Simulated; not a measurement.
# Lu: phonon widths from electron–phonon coupling

Lu, hexagonal, space group P6₃/mmc (No. 194); a = 3.505 Å and c = 5.463 Å. Computed with PBE: phonons by linear response on 3 × 3 × 3 wavevectors and couplings interpolated to an 18 × 18 × 12 mesh, at the computed lattice constants. The area of each dot shows the half width of that phonon.

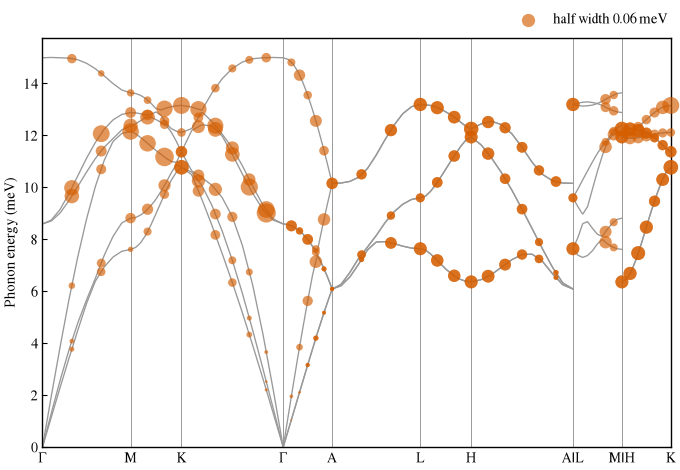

Phonons decay into electron–hole pairs, which gives them a width. The largest half width on these lines is 0.13 meV, for a phonon of 9.0 meV between Γ and K, about 17 % of the way from Γ. Dots stand at the 38 wavevectors for which widths are at hand; bare stretches of the lines say nothing on damping. Summed over the whole zone the coupling constant is λ = 0.53. Halving the mesh of the coupling within this run changes λ by 4 %, so it is settled no better than that.

The run (DFPT phonons and electron-phonon coupling, PBE, Lu, 2 atoms, k-mesh 12×12×6, cutoff 420 eV, q-mesh 3×3×3, dense mesh 18×18×12) took 8.2 min on 4 threads of Intel Xeon Platinum 8559C (Emerald Rapids), shared host.
